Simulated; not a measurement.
# C2H6BCl: single points with varied inputs

Aim: run C2H6BCl under a spread of inputs, and see what each costs and gives.

Program: an electronic-structure code, Gaussian basis. Level of theory: the settings change from run to run. These are calculated values, not measurements.

### 1 The geometry

The structure was relaxed beforehand with PBE0-D4 in a triple-zeta def2 set.

SMILES `BC(C)Cl`, 10 atoms, charge 0, spin multiplicity 1.

Atoms are counted from 1 here; the program's logs count them from 0.

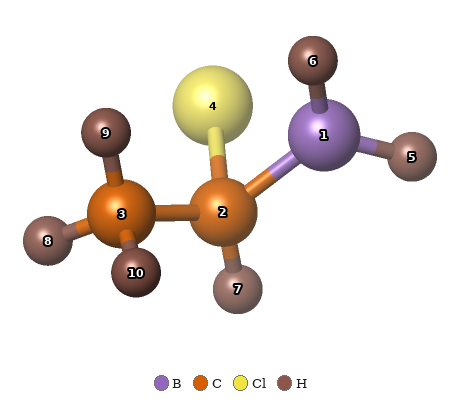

The geometry (boron purple, carbon orange, chlorine yellow, hydrogen brown); atoms are numbered from 1 in the order of the file.

Coordinates:

```mol
C2H6BCl
  3D, bonds by distance, orders not assigned

 10  9  0  0  0  0  0  0  0  0999 V2000
   -0.6739    1.2135   -0.3979 B   0  0
    0.1035   -0.1337   -0.4854 C   0  0
    0.7630   -0.7795    0.6924 C   0  0
   -1.6801   -0.6480   -0.6367 Cl  0  0
   -0.8687    1.8517   -1.3872 H   0  0
   -0.9623    1.6318    0.6837 H   0  0
    0.5450   -0.4062   -1.4418 H   0  0
    0.8502   -1.8627    0.5849 H   0  0
    0.2319   -0.5501    1.6169 H   0  0
    1.7746   -0.3681    0.7741 H   0  0
  1  2  8  0
  2  3  8  0
  2  4  8  0
  1  5  8  0
  1  6  8  0
  2  7  8  0
  3  8  8  0
  3  9  8  0
  3 10  8  0
M  END
```

### 2 wB97X/cc-pVDZ

This run has relativity set to scalar.

in.yaml

```yaml
crystal:
  periodic: [false, false, false]
  atoms:
    - {symbol: B, position_ang: [-0.673936, 1.213499, -0.397935]}
    - {symbol: C, position_ang: [0.103537, -0.133742, -0.485382]}
    - {symbol: C, position_ang: [0.763016, -0.779468, 0.692403]}
    - {symbol: Cl, position_ang: [-1.680141, -0.647950, -0.636714]}
    - {symbol: H, position_ang: [-0.868727, 1.851687, -1.387150]}
    - {symbol: H, position_ang: [-0.962299, 1.631845, 0.683726]}
    - {symbol: H, position_ang: [0.544957, -0.406191, -1.441829]}
    - {symbol: H, position_ang: [0.850166, -1.862653, 0.584928]}
    - {symbol: H, position_ang: [0.231885, -0.550097, 1.616940]}
    - {symbol: H, position_ang: [1.774641, -0.368130, 0.774112]}
basis:
  gaussian: {orbitals: cc-pVDZ}
hamiltonian: {xc: {name: wB97X}, pseudopotentials: {relativity: scalar}}
```

The run is started by

```sh
$ dft run in.yaml --threads 2 --pin off --events-out ev --progress --plain --max-ram 4352MiB
```

The log of the run:

```text
Functional definition: wB97X
  name "wB97X"
  cite "Chai & Head-Gordon, J. Chem. Phys. 128, 084106 (2008) doi:10.1063/1.2834918"
  cite "Becke, J. Chem. Phys. 107, 8554 (1997) doi:10.1063/1.475007"
  parameter omega = 0.3/bohr
  parameter cx = 0.157706
  parameter cx1 = 0.726479
  parameter cx2 = 1.04760
  parameter cx3 = -5.70635
  parameter cx4 = 13.2794
  parameter css1 = -4.33879
  parameter css2 = 18.2308
  parameter css3 = -31.7430
  parameter css4 = 17.2901
  parameter cos1 = 2.37031
  parameter cos2 = -11.3995
  parameter cos3 = 6.58405
  parameter cos4 = -3.78132
  # The coefficients of nought are those of the uniform gas.
  exchange = spin_sum(e_x_unif_sr(omega)*poly(b97_u_x, 1 - cx, cx1, cx2, cx3, cx4)) + cx*exact_x_sr(omega)
      + exact_x_lr(omega)
  correlation = spin_sum(e_c_pw_same_spin*poly(b97_u_same, 1, css1, css2, css3, css4))
      + integral(e_c_pw_opposite_spin*poly(b97_u_opposite, 1, cos1, cos2, cos3, cos4))
1131 factors; their error is unknown
283 factors; integrals over basis functions are off by at most 1.0e-5 eV
mean field evaluation 1: about -15402.9965 eV, gradient 2.5e1 eV
mean field evaluation 2: about -15403.9386 eV, gradient 1.6e1 eV
mean field evaluation 4: about -15404.5904 eV, gradient 9.4e-1 eV
mean field evaluation 8: about -15404.5525 eV, gradient 1.9e-1 eV
mean field evaluation 16: about -15404.5526 eV, gradient 6.1e-5 eV
mean field -15404.55255500 eV, -566.1068648155 hartree, gradient 6.1e-5 eV, S^2 0.000000; 0 other end points of the search recorded, 0 dependent functions left out
reference -15404.55252799 eV, -566.1068638230 hartree; 20, 20 occupied and 70, 70 virtual orbitals, 1131 factors
Total energy: -15404.55252799 eV, -566.1068638230 hartree
Relativity: scalar
```

It took 6.5 s on 2 threads of Arm Neoverse N1, shared host.

### 3 RPBE/def2-mTZVP

Set apart from the defaults: atoms shaken by 0.15 Å, D4 dispersion, high accuracy.

in.yaml

```yaml
crystal:
  periodic: [false, false, false]
  atoms:
    - {symbol: B, position_ang: [-0.776293, 1.218942, -0.479161]}
    - {symbol: C, position_ang: [0.192022, -0.103383, -0.454836]}
    - {symbol: C, position_ang: [0.957395, -0.702120, 0.834711]}
    - {symbol: Cl, position_ang: [-1.849652, -0.730624, -0.669807]}
    - {symbol: H, position_ang: [-0.930863, 1.751455, -1.491319]}
    - {symbol: H, position_ang: [-1.075727, 1.564303, 0.585615]}
    - {symbol: H, position_ang: [0.551671, -0.190077, -1.479241]}
    - {symbol: H, position_ang: [0.784165, -1.974654, 0.697730]}
    - {symbol: H, position_ang: [0.120674, -0.481382, 1.551596]}
    - {symbol: H, position_ang: [1.997449, -0.434574, 0.748896]}
basis:
  gaussian: {orbitals: def2-mTZVP}
hamiltonian: {xc: {name: RPBE}, dispersion: d4}
accuracy: high
output: {forces: true}
```

Launched as before.

The log of the run, shortened:

```text
Functional definition: RPBE
  name "RPBE"
  cite "Hammer, Hansen & Nørskov, Phys. Rev. B 59, 7413 (1999) doi:10.1103/PhysRevB.59.7413"
  cite "Perdew, Burke & Ernzerhof, Phys. Rev. Lett. 77, 3865 (1996) doi:10.1103/PhysRevLett.77.3865"
[...]
2101 factors; integrals over basis functions are off by at most 4.0e-9 eV
[...]
mean field -15368.87524378 eV, -564.7957478111 hartree, gradient 2.5e-8 eV, S^2 0.000000; 0 other end points of the search recorded, 0 dependent functions left out
[...]
reference -15368.87524776 eV, -564.7957479575 hartree; 20, 20 occupied and 77, 77 virtual orbitals, 2101 factors
Total energy: -15369.56915451 eV, -564.8212485602 hartree
Atom 0 at    -0.776293     1.218942    -0.479161 Å, force     0.925483    -2.424411     0.944869 eV/Å
Atom 1 at     0.192022    -0.103383    -0.454836 Å, force    -0.573529     1.331056     0.342770 eV/Å
Atom 2 at     0.957395    -0.702120     0.834711 Å, force    -5.050971    -3.508295    -3.224441 eV/Å
Atom 3 at    -1.849652    -0.730624    -0.669807 Å, force     1.527799     0.404314     0.196179 eV/Å
Atom 4 at    -0.930863     1.751455    -1.491319 Å, force    -0.162770     0.648064    -0.875585 eV/Å
Atom 5 at    -1.075727     1.564303     0.585615 Å, force    -0.491271     0.751714     0.796224 eV/Å
Atom 6 at     0.551671    -0.190077    -1.479241 Å, force     0.478274    -1.115626    -0.076247 eV/Å
Atom 7 at     0.784165    -1.974654     0.697730 Å, force     1.046441     3.167470     0.373202 eV/Å
Atom 8 at     0.120674    -0.481382     1.551596 Å, force     1.869952     0.350365     0.721524 eV/Å
Atom 9 at     1.997449    -0.434574     0.748896 Å, force     0.430591     0.395348     0.801504 eV/Å
Dipole moment:     0.486699    -0.138633     0.062583 e Å
```

It took 9 s on 2 threads of Arm Neoverse N1, shared host; peak memory 0.26 GiB.

Largest force 6.944 eV/Å, dipole 2.45 D.

### 4 HSE06/ANO-RCC-VTZP

in.yaml

```yaml
crystal:
  periodic: [false, false, false]
  atoms:
    - {symbol: B, position_ang: [-0.673936, 1.213499, -0.397935]}
    - {symbol: C, position_ang: [0.103537, -0.133742, -0.485382]}
    - {symbol: C, position_ang: [0.763016, -0.779468, 0.692403]}
    - {symbol: Cl, position_ang: [-1.680141, -0.647950, -0.636714]}
    - {symbol: H, position_ang: [-0.868727, 1.851687, -1.387150]}
    - {symbol: H, position_ang: [-0.962299, 1.631845, 0.683726]}
    - {symbol: H, position_ang: [0.544957, -0.406191, -1.441829]}
    - {symbol: H, position_ang: [0.850166, -1.862653, 0.584928]}
    - {symbol: H, position_ang: [0.231885, -0.550097, 1.616940]}
    - {symbol: H, position_ang: [1.774641, -0.368130, 0.774112]}
basis:
  gaussian: {orbitals: ANO-RCC-VTZP}
hamiltonian: {xc: {name: HSE06}}
```

Launched as before.

The log of the run, shortened:

```text
Functional definition: HSE06
  name "HSE06"
  cite "Heyd, Scuseria & Ernzerhof, J. Chem. Phys. 118, 8207 (2003) doi:10.1063/1.1564060"
  cite "Krukau, Vydrov, Izmaylov & Scuseria, J. Chem. Phys. 125, 224106 (2006) doi:10.1063/1.2404663"
  cite "Heyd & Scuseria, J. Chem. Phys. 120, 7274 (2004) doi:10.1063/1.1668634"
  cite "Ernzerhof & Perdew, J. Chem. Phys. 109, 3313 (1998) doi:10.1063/1.476928"
  cite "Perdew, Burke & Ernzerhof, Phys. Rev. Lett. 77, 3865 (1996) doi:10.1103/PhysRevLett.77.3865"
  parent pbe
[...]
  # The whole range is PBE's own exchange, as in plane waves. The composition of these papers is wPBEh.
[...]
1438 factors; their error is unknown
116 factors; integrals over basis functions are off by at most 7.8e-7 eV
[...]
mean field -15403.61231536 eV, -566.0723116462 hartree, gradient 3.2e-5 eV, S^2 0.000000; 0 other end points of the search recorded, 0 dependent functions left out
reference -15403.61237074 eV, -566.0723136812 hartree; 20, 20 occupied and 188, 188 virtual orbitals, 1438 factors
Total energy: -15403.61237074 eV, -566.0723136812 hartree
Relativity: scalar
```

Run time: 13 s. Hardware: 2 threads of Arm Neoverse N1, shared host; peak memory 0.47 GiB.

### 5 RPBE/def2-TZVPD

Options: unrestricted orbitals, high accuracy.

Changes to in.yaml since step 4:

```diff
@@ -14,3 +14,6 @@
 basis:
-  gaussian: {orbitals: ANO-RCC-VTZP}
-hamiltonian: {xc: {name: HSE06}}
+  gaussian: {orbitals: def2-TZVPD}
+magnetization: {spin_polarized: true, initial_magnetization: 0}
+hamiltonian: {xc: {name: RPBE}}
+accuracy: high
+output: {forces: true}
```

Launched as before.

The log of the run, shortened:

```text
Functional definition: RPBE
  name "RPBE"
  cite "Hammer, Hansen & Nørskov, Phys. Rev. B 59, 7413 (1999) doi:10.1103/PhysRevB.59.7413"
  cite "Perdew, Burke & Ernzerhof, Phys. Rev. Lett. 77, 3865 (1996) doi:10.1103/PhysRevLett.77.3865"
[...]
3490 factors; integrals over basis functions are off by at most 4.1e-9 eV
[...]
mean field -15370.88163693 eV, -564.8694813993 hartree, gradient 5.5e-8 eV, S^2 0.000000; 0 other end points of the search recorded, 0 dependent functions left out
[...]
reference -15370.88164230 eV, -564.8694815968 hartree; 20, 20 occupied and 191, 191 virtual orbitals, 3490 factors
Total energy: -15370.88164230 eV, -564.8694815968 hartree
Atom 0 at    -0.673936     1.213499    -0.397935 Å, force    -0.107240     0.254750    -0.005291 eV/Å
Atom 1 at     0.103537    -0.133742    -0.485382 Å, force     0.266512     0.068950    -0.075378 eV/Å
Atom 2 at     0.763016    -0.779468     0.692403 Å, force     0.093904    -0.105721     0.141236 eV/Å
Atom 3 at    -1.680141    -0.647950    -0.636714 Å, force    -0.549508    -0.209156    -0.093020 eV/Å
Atom 4 at    -0.868727     1.851687    -1.387150 Å, force    -0.026920     0.130074    -0.153388 eV/Å
Atom 5 at    -0.962299     1.631845     0.683726 Å, force    -0.046905     0.096893     0.164445 eV/Å
Atom 6 at     0.544957    -0.406191    -1.441829 Å, force     0.143111    -0.082184    -0.261058 eV/Å
Atom 7 at     0.850166    -1.862653     0.584928 Å, force     0.052604    -0.292465    -0.004508 eV/Å
Atom 8 at     0.231885    -0.550097     1.616940 Å, force    -0.102141     0.041490     0.253516 eV/Å
Atom 9 at     1.774641    -0.368130     0.774112 Å, force     0.276583     0.097369     0.033447 eV/Å
Dipole moment:     0.321531    -0.249381     0.038672 e Å
```

It took 45 s on 2 threads of Arm Neoverse N1, shared host; peak memory 1.2 GiB.

Largest force 0.595 eV/Å, dipole 1.96 D, ⟨S²⟩ 0.000.

### 6 wB97X-V/aug-cc-pVDZ

This run has density fitting with cc-pVTZ-jkfit.

Changes to in.yaml since step 5:

```diff
@@ -14,6 +14,4 @@
 basis:
-  gaussian: {orbitals: def2-TZVPD}
-magnetization: {spin_polarized: true, initial_magnetization: 0}
-hamiltonian: {xc: {name: RPBE}}
-accuracy: high
+  gaussian: {orbitals: aug-cc-pVDZ, fitting: {mean_field: cc-pVTZ-jkfit}}
+hamiltonian: {xc: {name: wB97X-V}}
 output: {forces: true}
```

Launched as before.

The log of the run, shortened:

```text
Functional definition: wB97X-V
  name "wB97X-V"
  cite "Mardirossian & Head-Gordon, Phys. Chem. Chem. Phys. 16, 9904 (2014) doi:10.1039/C3CP54374A"
  cite "Becke, J. Chem. Phys. 107, 8554 (1997) doi:10.1063/1.475007"
  cite "Vydrov & Van Voorhis, J. Chem. Phys. 133, 244103 (2010) doi:10.1063/1.3521275"
[...]
      + integral(e_c_pw_opposite_spin*poly(b97_u_opposite, cos0, cos1)) + vv10(b, c)
538 factors; integrals over basis functions are off by at most 2.2e-1 eV
538 factors; integrals over basis functions are off by at most 3.2e-3 eV
[...]
mean field -15368.24355302 eV, -564.7725336040 hartree, gradient 3.3e-5 eV, S^2 0.000000; 0 other end points of the search recorded, 0 dependent functions left out
[...]
reference -15368.24354934 eV, -564.7725334686 hartree; 20, 20 occupied and 130, 130 virtual orbitals, 538 factors
Total energy: -15368.24354934 eV, -564.7725334686 hartree
Atom 0 at    -0.673936     1.213499    -0.397935 Å, force     0.122314     0.236057     0.024461 eV/Å
Atom 1 at     0.103537    -0.133742    -0.485382 Å, force     0.027415     0.107517    -0.118552 eV/Å
Atom 2 at     0.763016    -0.779468     0.692403 Å, force     0.089000    -0.071411     0.144392 eV/Å
Atom 3 at    -1.680141    -0.647950    -0.636714 Å, force    -0.348953    -0.320149    -0.034919 eV/Å
Atom 4 at    -0.868727     1.851687    -1.387150 Å, force    -0.035907     0.124151    -0.191105 eV/Å
Atom 5 at    -0.962299     1.631845     0.683726 Å, force    -0.052871     0.081657     0.212492 eV/Å
Atom 6 at     0.544957    -0.406191    -1.441829 Å, force     0.115726    -0.056805    -0.221184 eV/Å
Atom 7 at     0.850166    -1.862653     0.584928 Å, force     0.006665    -0.253241    -0.039654 eV/Å
Atom 8 at     0.231885    -0.550097     1.616940 Å, force    -0.140096     0.055941     0.214719 eV/Å
Atom 9 at     1.774641    -0.368130     0.774112 Å, force     0.216706     0.096281     0.009351 eV/Å
Dipole moment:     0.356872    -0.213402     0.040920 e Å
```

Run time: 16 s. Hardware: 2 threads of Arm Neoverse N1, shared host; peak memory 0.36 GiB.

Largest force 0.475 eV/Å, dipole 2.01 D.

[end of part 1 of 2]
